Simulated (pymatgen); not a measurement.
# NaBi: X-ray and neutron lines compared

NaBi in the tetragonal space group P4/mmm; a = 3.405 Å and c = 4.867 Å (computed by DFT). The two patterns below are simulations from the same structure, for X-rays of 0.4959 Å and neutrons of 1.1545 Å (without magnetic scattering). The axis d doesn’t depend on the wavelength, so lines of the same planes stand at the same place.

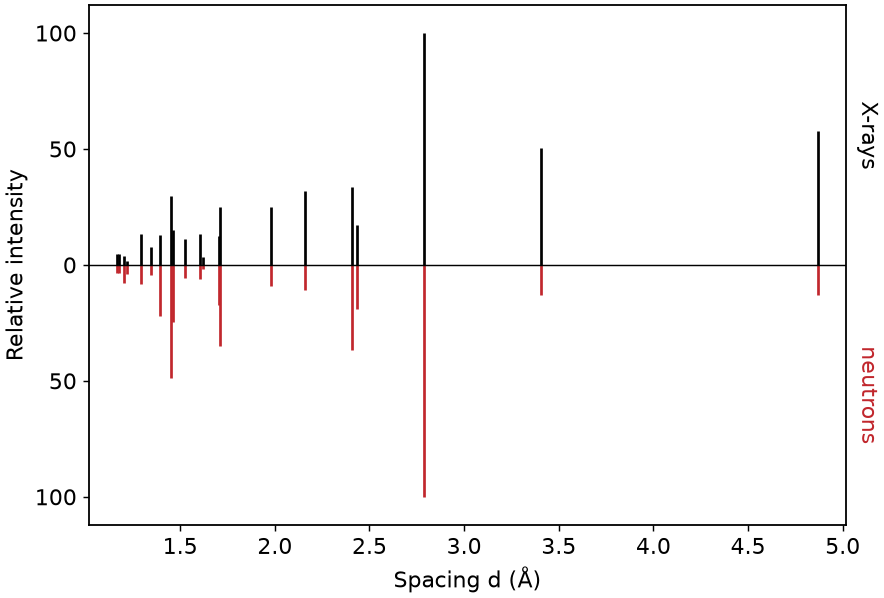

(101), at d = 2.790 Å, is the strongest line with both in the range shown. (001) goes from 58 % with X-rays to 13 % with neutrons. X-rays scatter from electrons, so Bi with 83 of them outweighs Na with 11, and the atoms' scattering falls off towards small d. Neutrons scatter from nuclei, without such a fall-off, and with scattering lengths that have nothing to do with the number of electrons: 8.5 fm for Bi and 3.6 fm for Na. The X-ray pattern was computed with B factors of 0.9 to 1.3 Å², the neutron pattern with B factors of 0.7 to 1.8 Å². Both patterns are scaled to their strongest line in the range shown; lines under about 1 % are missing.

Wall times of the underlying runs (pymatgen, NaBi), all on 1 thread of Arm Neoverse V2, shared host:

| run | wall time |
| --- | --- |
| X-ray powder pattern | 1.4 s |
| neutron powder pattern | 1.3 s |
